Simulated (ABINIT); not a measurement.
## PbI2 (P-3m1): one start, several treatments of the self-energy

Aim: compare treatments of exchange, screening and correlation for the gap of PbI2 (P-3m1).

Main program and level: ABINIT 10.8.3; PBE and many-body steps on it, plane waves.

### 1. The structure

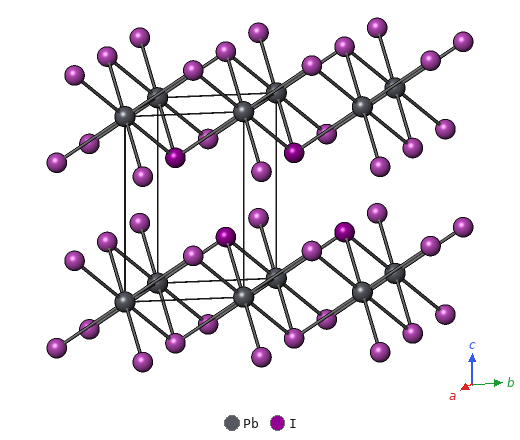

Start, viewed slightly off an axis; lead dark grey, iodine purple. 1×2×1 cells are drawn. Some periodic images of atoms are drawn too.

The cell and positions come from the Crystallography Open Database and are kept as given unless a step says otherwise. Spin-orbit coupling is left out unless a step names it.

### 2. Empty states on the mesh, 3×3×2 mesh, 184 bands

This step: ABINIT 10.8.3; DFT, PBE, plane waves, norm-conserving pseudopotentials.

The sums over transitions need many empty states on a uniform mesh; this step solves for them.

run.abi

```
acell 3*1.0 Angstrom
rprim 
  4.554999999978 0.000000000005 0.000000000000
  -2.277499999993 3.944745714217 0.000000000000
  0.000000000000 0.000000000000 6.977000000000
ntypat 2
znucl 82 53
natom 3
typat 1 2 2
xred 
  0.000000000000 0.000000000000 0.000000000000
  0.333333333333 0.666666666667 0.265000000000
  0.666666666667 0.333333333333 0.735000000000
pp_dirpath "pseudos"
pseudos "Pb.upf, I.upf"
ecut 34
ngkpt 3 3 2
nshiftk 1
shiftk 0 0 0
kptopt 1
chksymbreak 0
iscf -2
irdden 1
istwfk *1
nband 184
nbdbuf 16
tolwfr 1e-09
nstep 60
prtvol 0
indata_prefix "in"
outdata_prefix "out"
tmpdata_prefix "tmp"
```

Command:

```sh
$ OMP_NUM_THREADS=1 mpirun -n 4 abinit run.abi > log
```

Numbers of over 12 decimals in the logs are rounded to 6 here.

What it wrote:

```text
.Version 10.8.3 of ABINIT. v10.8.2 released Aug 2026.

 Symmetries : space group P-3 m 1 (#164); Bravais hP (primitive hexag.)
[... echo of the input left out ...]
== DATASET  1 ==================================================================
-   mpi_nproc: 4, omp_nthreads: 1 (-1 if OMP is not activated)

--- !DatasetInfo
iteration_state: {dtset: 1, }
dimensions: {natom: 3, nkpt: 6, mband: 184, nsppol: 1, nspinor: 1, nspden: 1, mpw: 8051, }
cutoff_energies: {ecut:  34.0, pawecutdg:  -1.0, }
[...]
2.12904    2.13631    2.13631    2.18482    2.18482    2.19967    2.19967    2.20526
   2.20526    2.23108    2.24352    2.27998    2.31585    2.31625    2.31698    2.33050
 prteigrs : prtvol=0 or 1, do not print more k-points.

== END DATASET(S) ==============================================================
================================================================================

 -outvars: echo values of variables after computation  --------
            nband         184
             nkpt           6
          spgroup         164
 [... the other variables as echoed above ...]

 Calculation completed.
```

Elapsed: 2.5 min, on 4 MPI ranks of Arm Neoverse V1, shared host; peak memory 0.47 GiB; 9.7 min of CPU time.

This step gave:

```
gap                                                           : 2.234 eV
k of the valence top                                          : 0, 0, 0.5
k of the conduction bottom                                    : 0, 0, 0.5
least direct gap                                              : 2.234 eV
k points computed                                             : 6
lowest point of the top converged band, above the valence top : 52.3068 eV
```

On this mesh the gap is 2.234 eV.

The density comes from a self-consistent run that is not shown.

### 3. Screening, 3×3×2 mesh, 168 bands, screening to 122.5 eV

The RPA dielectric matrix is built and inverted for each q.

This step: RPA screening on PBE, plane waves, norm-conserving pseudopotentials.

Edit run.abi of step 2 so:

```diff
@@ -21,10 +21,11 @@
 chksymbreak 0
-iscf -2
-irdden 1
 istwfk *1
-nband 184
-nbdbuf 16
-tolwfr 1e-09
-nstep 60
-prtvol 0
+occopt 1
+irdwfk 1
+optdriver 3
+nband 168
+ecuteps 4.5
+inclvkb 2
+awtr 1
+symchi 1
 indata_prefix "in"
```

What it wrote:

```text
.Version 10.8.3 of ABINIT. v10.8.2 released Aug 2026.

 Symmetries : space group P-3 m 1 (#164); Bravais hP (primitive hexag.)
[... echo of the input left out ...]
== DATASET  1 ==================================================================
-   mpi_nproc: 4, omp_nthreads: 1 (-1 if OMP is not activated)

--- !DatasetInfo
iteration_state: {dtset: 1, }
dimensions: {natom: 3, nkpt: 6, mband: 168, nsppol: 1, nspinor: 1, nspden: 1, mpw: 8051, }
cutoff_energies: {ecut:  34.0, pawecutdg:  -1.0, }
electrons: {nelect:   7.20000000E+01, charge:   0.00000000E+00, occopt:   1.00000000E+00, tsmear:   1.00000000E-02, }

 SCREENING: Calculation of the susceptibility and dielectric matrices

 Based on a program developped by R.W. Godby, V. Olevano, G. Onida, and L. Reining.
 Incorporated in ABINIT by V. Olevano, G.-M. Rignanese, and M. Torrent.
.Using double precision arithmetic ; gwpc =  8

[... cell and pseudopotentials left out ...]
--------------------------------------------------------------------------------

 ==== K-mesh for the wavefunctions ====
 Number of points in the irreducible wedge :     6
[... list of points left out ...]
 Together with 12 symmetry operations and time-reversal symmetry
 yields    18 points in the full Brillouin Zone.

 ==== Q-mesh for the screening function ====
 Number of points in the irreducible wedge :     6
[... list of points left out ...]
 Together with 12 symmetry operations and time-reversal symmetry
 yields    18 points in the full Brillouin Zone.

 setmesh: FFT mesh size selected  =    27x   27x   48
          total number of points  =        34992

 vcoul_init : cutoff-mode = AUXILIARY_FUNCTION
 q-points for optical limit:   1
     1)      0.000010    0.000020    0.000030

- screening: taking advantage of time-reversal symmetry
- Maximum band index for partially occupied states nbvw = 36
- Remaining bands to be divided among processors   nbcw = 132
- Number of bands treated by each node ~33

 Number of electrons calculated from density =   72.0000; Expected =   72.0000
 average of density, n =  0.085106
 r_s =    1.4103
 omega_plasma =   28.1407 [eV]

 calculating chi0 at frequencies [eV] :
  1    0.000000E+00    0.000000E+00
  2    0.000000E+00    2.814074E+01

--------------------------------------------------------------------------------
  q-point number  1        q = ( 0.000000, 0.000000, 0.000000) [r.l.u.]
--------------------------------------------------------------------------------
[... chi0 elements left out ...]
 For q-point:  0.000010 0.000020 0.000030
  dielectric constant =   6.0870
  dielectric constant without local fields =   7.5529

  Average fulfillment of the sum rule on Im[epsilon] for q-point    1 :     61.25  [%]
[... wings left out ...]
  q-point number  2        q = ( 0.333333, 0.000000, 0.000000) [r.l.u.]
--------------------------------------------------------------------------------
[... chi0 elements left out ...]
  Average fulfillment of the sum rule on Im[epsilon] for q-point    2 :     66.34  [%]

 [... 4 further q-points ...]
```

Wall time 2.1 min (4 MPI ranks); peak memory 1.6 GiB; 8 min of CPU time.

Numbers from this step:

- ε∞ with local fields, on this mesh, along the program's q direction: 6.087
- the same without local fields: 7.553
- plasma frequency: 28.14 eV
- plane waves in the screening matrix: 391

Local fields lower ε∞ by 19 %. On a Γ-centred mesh this coarse the value itself is usually too large, while a short band sum pulls it down.

### 4. G0W0, Godby-Needs plasmon pole

The self-energy is evaluated for the states that the input lists, and the levels follow from it, in one-shot runs by the linearised quasiparticle equation.

This step: G0W0 on PBE, plane waves, norm-conserving pseudopotentials.

Edit run.abi of step 3 so:

```diff
@@ -24,8 +24,17 @@
 irdwfk 1
-optdriver 3
+optdriver 4
 nband 168
+gwcalctyp 0
+ecutsigx 34
+symsigma 1
+nkptgw 2
+kptgw 
+  0.0000000000 0.0000000000 0.5000000000
+  0.0000000000 0.0000000000 0.0000000000
+bdgw 
+  34 39
+  34 39
 ecuteps 4.5
-inclvkb 2
-awtr 1
-symchi 1
+irdscr 1
+ppmodel 1
 indata_prefix "in"
```

What it wrote:

```text
.Version 10.8.3 of ABINIT. v10.8.2 released Aug 2026.

 Symmetries : space group P-3 m 1 (#164); Bravais hP (primitive hexag.)
[... echo of the input left out ...]
== DATASET  1 ==================================================================
-   mpi_nproc: 4, omp_nthreads: 1 (-1 if OMP is not activated)

--- !DatasetInfo
iteration_state: {dtset: 1, }
dimensions: {natom: 3, nkpt: 6, mband: 168, nsppol: 1, nspinor: 1, nspden: 1, mpw: 8051, }
cutoff_energies: {ecut:  34.0, pawecutdg:  -1.0, }
electrons: {nelect:   7.20000000E+01, charge:   0.00000000E+00, occopt:   1.00000000E+00, tsmear:   1.00000000E-02, }

 SIGMA: Calculation of the GW corrections

 Based on a program developped by R.W. Godby, V. Olevano, G. Onida, and L. Reining.
 Incorporated in ABINIT by V. Olevano, G.-M. Rignanese, and M. Torrent.
.Using double precision arithmetic ; gwpc =  8

[... cell and pseudopotentials left out ...]
--------------------------------------------------------------------------------

 ==== K-mesh for the wavefunctions ====
 Number of points in the irreducible wedge :     6
[... list of points left out ...]
 Together with 12 symmetry operations and time-reversal symmetry
 yields    18 points in the full Brillouin Zone.

 ==== Q-mesh for screening function ====
 Number of points in the irreducible wedge :     6
[... list of points left out ...]
 Together with 12 symmetry operations and time-reversal symmetry
 yields    18 points in the full Brillouin Zone.

 vcoul_init : cutoff-mode = AUXILIARY_FUNCTION
 q-points for optical limit:   1
     1)      0.000010    0.000020    0.000030
 setmesh: FFT mesh size selected  =    40x   40x   72
          total number of points  =       115200

 Number of electrons calculated from density =   72.0000; Expected =   72.0000
 average of density, n =  0.085106
 r_s =    1.4103
 omega_plasma =   28.1407 [eV]

 === KS Band Gaps ===
  >>>> For spin  1
   Minimum direct gap =   2.2338 [eV], located at k-point      :   0.0000  0.0000  0.5000
   Fundamental gap    =   2.2338 [eV], Top of valence bands at :   0.0000  0.0000  0.5000
                                       Bottom of conduction at :   0.0000  0.0000  0.5000
 SIGMA fundamental parameters:
 PLASMON POLE MODEL  1
 number of plane-waves for SigmaX                 8051
 number of plane-waves for SigmaC and W            391
 number of plane-waves for wavefunctions          8051
 number of bands                                   168
 number of independent spin polarizations            1
 number of spinorial components                      1
 number of k-points in IBZ                           6
 number of q-points in IBZ                           6
 number of symmetry operations                      12
 number of k-points in BZ                           18
 number of q-points in BZ                           18
 number of frequencies for dSigma/dE                 9
 frequency step for dSigma/dE [eV]                0.25
 number of omega for Sigma on real axis              0
 max omega for Sigma on real axis  [eV]           0.00
 zcut for avoiding poles [eV]                     0.10

 EPSILON^-1 parameters (SCR file):
 dimension of the eps^-1 matrix on file            391
 dimension of the eps^-1 matrix used               391
 number of plane-waves for wavefunctions          8051
 number of bands                                   168
 number of q-points in IBZ                           6
 number of frequencies                               2
 number of real frequencies                          1
 number of imag frequencies                          1

 matrix elements of self-energy operator (all in [eV])

 Perturbative Calculation

--- !SelfEnergy_ee
iteration_state: {dtset: 1, }
kpoint     : [   0.000,    0.000,    0.500, ]
spin       : 1
KS_gap     :    2.234
QP_gap     :    3.023
Delta_QP_KS:    0.789
data: !SigmaeeData |
     Band     E0 <VxcDFT>   SigX SigC(E0)      Z dSigC/dE  Sig(E)    E-E0       E
       34   3.214 -13.619 -16.284   1.969   0.797  -0.254 -14.174  -0.555   2.659
       35   3.214 -13.619 -16.284   1.969   0.797  -0.254 -14.174  -0.555   2.659
       36   3.966 -13.941 -15.803   1.401   0.805  -0.243 -14.312  -0.371   3.595
       37   6.200  -9.978  -6.277  -3.195   0.826  -0.211  -9.560   0.418   6.618
       38   7.163 -10.948  -7.106  -3.149   0.820  -0.219 -10.380   0.568   7.731
       39   7.163 -10.948  -7.106  -3.149   0.820  -0.219 -10.380   0.568   7.731

--- !SelfEnergy_ee
iteration_state: {dtset: 1, }
kpoint     : [   0.000,    0.000,    0.000, ]
spin       : 1
KS_gap     :    3.192
QP_gap     :    4.126
Delta_QP_KS:    0.935
data: !SigmaeeData |
     Band     E0 <VxcDFT>   SigX SigC(E0)      Z dSigC/dE  Sig(E)    E-E0       E
[...]
37   6.445 -10.167  -6.467  -3.161   0.823  -0.215  -9.723   0.444   6.889
       38   7.346 -11.220  -7.300  -3.186   0.819  -0.222 -10.619   0.601   7.948
       39   7.346 -11.220  -7.300  -3.186   0.819  -0.222 -10.619   0.601   7.948

== END DATASET(S) ==============================================================
================================================================================

 -outvars: echo values of variables after computation  --------
           etotal      0.0000000000E+00
            nband         168
             nkpt           6
          spgroup         164
 [... the other variables as echoed above ...]

 Calculation completed.
```

Wall time 30 s (4 MPI ranks); peak memory 1.2 GiB.

Numbers from this step:

```yaml
g0w0_gap_on_the_points_computed: 3.023 eV
starting_gap_on_the_mesh: 2.234 eV
k_of_the_valence_top: 0, 0, 0.5
k_of_the_conduction_bottom: 0, 0, 0.5
z_at_the_valence_top: 0.805
z_at_the_conduction_bottom: 0.826
least_direct_g0w0_gap_on_the_computed_points: 3.023 eV
```

The gap on the mesh goes from 2.23 eV to 3.02 eV, a correction of +0.79 eV.

### 5. G0W0, Hybertsen-Louie plasmon pole

Edit run.abi of step 4 so:

```diff
@@ -38,3 +38,3 @@
 irdscr 1
-ppmodel 1
+ppmodel 2
 indata_prefix "in"
```

What it wrote:

```text
.Version 10.8.3 of ABINIT. v10.8.2 released Aug 2026.

 Symmetries : space group P-3 m 1 (#164); Bravais hP (primitive hexag.)
[... echo of the input left out ...]
== DATASET  1 ==================================================================
-   mpi_nproc: 4, omp_nthreads: 1 (-1 if OMP is not activated)

--- !DatasetInfo
iteration_state: {dtset: 1, }
dimensions: {natom: 3, nkpt: 6, mband: 168, nsppol: 1, nspinor: 1, nspden: 1, mpw: 8051, }
cutoff_energies: {ecut:  34.0, pawecutdg:  -1.0, }
electrons: {nelect:   7.20000000E+01, charge:   0.00000000E+00, occopt:   1.00000000E+00, tsmear:   1.00000000E-02, }

 SIGMA: Calculation of the GW corrections

 Based on a program developped by R.W. Godby, V. Olevano, G. Onida, and L. Reining.
 Incorporated in ABINIT by V. Olevano, G.-M. Rignanese, and M. Torrent.
.Using double precision arithmetic ; gwpc =  8

[... cell and pseudopotentials left out ...]
--------------------------------------------------------------------------------

 ==== K-mesh for the wavefunctions ====
 Number of points in the irreducible wedge :     6
[... list of points left out ...]
 Together with 12 symmetry operations and time-reversal symmetry
 yields    18 points in the full Brillouin Zone.

 ==== Q-mesh for screening function ====
 Number of points in the irreducible wedge :     6
[... list of points left out ...]
 Together with 12 symmetry operations and time-reversal symmetry
 yields    18 points in the full Brillouin Zone.

 vcoul_init : cutoff-mode = AUXILIARY_FUNCTION
 q-points for optical limit:   1
     1)      0.000010    0.000020    0.000030
 setmesh: FFT mesh size selected  =    40x   40x   72
          total number of points  =       115200

 Number of electrons calculated from density =   72.0000; Expected =   72.0000
[...]
number of omega for Sigma on real axis              0
 max omega for Sigma on real axis  [eV]           0.00
 zcut for avoiding poles [eV]                     0.10

 EPSILON^-1 parameters (SCR file):
 dimension of the eps^-1 matrix on file            391
 dimension of the eps^-1 matrix used               391
 number of plane-waves for wavefunctions          8051
 number of bands                                   168
 number of q-points in IBZ                           6
 number of frequencies                               2
 number of real frequencies                          1
 number of imag frequencies                          1

 matrix elements of self-energy operator (all in [eV])

 Perturbative Calculation

--- !SelfEnergy_ee
iteration_state: {dtset: 1, }
kpoint     : [   0.000,    0.000,    0.500, ]
spin       : 1
KS_gap     :    2.234
QP_gap     :    3.104
Delta_QP_KS:    0.870
data: !SigmaeeData |
     Band     E0 <VxcDFT>   SigX SigC(E0)      Z dSigC/dE  Sig(E)    E-E0       E
       34   3.214 -13.619 -16.284   1.572   0.870  -0.150 -14.570  -0.951   2.263
       35   3.214 -13.619 -16.284   1.572   0.870  -0.150 -14.570  -0.951   2.263
       36   3.966 -13.941 -15.803   1.046   0.873  -0.146 -14.653  -0.712   3.254
[...]
--- !SelfEnergy_ee
iteration_state: {dtset: 1, }
kpoint     : [   0.000,    0.000,    0.000, ]
spin       : 1
KS_gap     :    3.192
QP_gap     :    4.278
Delta_QP_KS:    1.086
data: !SigmaeeData |
     Band     E0 <VxcDFT>   SigX SigC(E0)      Z dSigC/dE  Sig(E)    E-E0       E
[...]
38   7.346 -11.220  -7.300  -3.480   0.879  -0.138 -10.833   0.387   7.734
       39   7.346 -11.220  -7.300  -3.480   0.879  -0.138 -10.833   0.387   7.734

== END DATASET(S) ==============================================================
================================================================================

 -outvars: echo values of variables after computation  --------
           etotal      0.0000000000E+00
            nband         168
             nkpt           6
          spgroup         164
 [... the other variables as echoed above ...]

 Calculation completed.
```

Run time: 30 s. Hardware: 4 MPI ranks; peak memory 1.2 GiB.

This step gave:

```yaml
g0w0_gap_on_the_points_computed: 3.104 eV
starting_gap_on_the_mesh: 2.234 eV
k_of_the_valence_top: 0, 0, 0.5
k_of_the_conduction_bottom: 0, 0, 0.5
z_at_the_valence_top: 0.873
z_at_the_conduction_bottom: 0.883
least_direct_g0w0_gap_on_the_computed_points: 3.104 eV
```

Against G0W0 in ABINIT (3×3×2 mesh, 168 bands, screening to 122.5 eV, Godby-Needs plasmon pole), the gap moves by +0.081 eV.

### 6. G0W0, von der Linden-Horsch plasmon pole

Edit run.abi of step 5 so:

```diff
@@ -38,3 +38,3 @@
 irdscr 1
-ppmodel 2
+ppmodel 3
 indata_prefix "in"
```

What it wrote:

```text
.Version 10.8.3 of ABINIT. v10.8.2 released Aug 2026.

 Symmetries : space group P-3 m 1 (#164); Bravais hP (primitive hexag.)
[... echo of the input left out ...]
== DATASET  1 ==================================================================
-   mpi_nproc: 4, omp_nthreads: 1 (-1 if OMP is not activated)

--- !DatasetInfo
iteration_state: {dtset: 1, }
dimensions: {natom: 3, nkpt: 6, mband: 168, nsppol: 1, nspinor: 1, nspden: 1, mpw: 8051, }
cutoff_energies: {ecut:  34.0, pawecutdg:  -1.0, }
[...]
Band     E0 <VxcDFT>   SigX SigC(E0)      Z dSigC/dE  Sig(E)    E-E0       E
[...]
38   7.346 -11.220  -7.300  -3.557   0.900  -0.111 -10.893   0.327   7.673
       39   7.346 -11.220  -7.300  -3.557   0.900  -0.111 -10.893   0.327   7.673

== END DATASET(S) ==============================================================
================================================================================

 -outvars: echo values of variables after computation  --------
           etotal      0.0000000000E+00
            nband         168
             nkpt           6
          spgroup         164
 [... the other variables as echoed above ...]

 Calculation completed.
```

Wall time 19 s (4 MPI ranks); peak memory 1.2 GiB; 70 s of CPU time.

Numbers from this step:

- G0W0 gap on the points computed: 3.136 eV
- starting gap on the mesh: 2.234 eV
- k of the valence top: 0, 0, 0.5
- k of the conduction bottom: 0, 0, 0.5
- least direct G0W0 gap on the computed points: 3.136 eV

Against G0W0 in ABINIT (3×3×2 mesh, 168 bands, screening to 122.5 eV, Godby-Needs plasmon pole), the gap moves by +0.113 eV.

[end of part 1 of 2]

[Paths, hosts, dates, memory and timing lines, banners, echoed tables and standing remarks are left out of the program output.]

[Logs are printed without paths, hosts, clocks, repeated set-up lines and the standing remarks that a program may print on its own settings, such as how far it seeks lower states.]

[Runs of the session that timed out or met a known fault of the program may be left out.]

[Hosts, paths, dates, database ids (printed as entryN), source tags and the programs' standing remarks are cut or masked in the printed files.]

[G0W0 gaps are taken among the corrected bands and points alone; a level outside them can change the order at an edge.]

[Where the unnamed code stands beside ABINIT at settings called matched, ABINIT's density can come from a denser mesh and the files from another edition; pairs whose starting gaps differed by over 0.03 eV were left out, so agreement reads better than it is.]
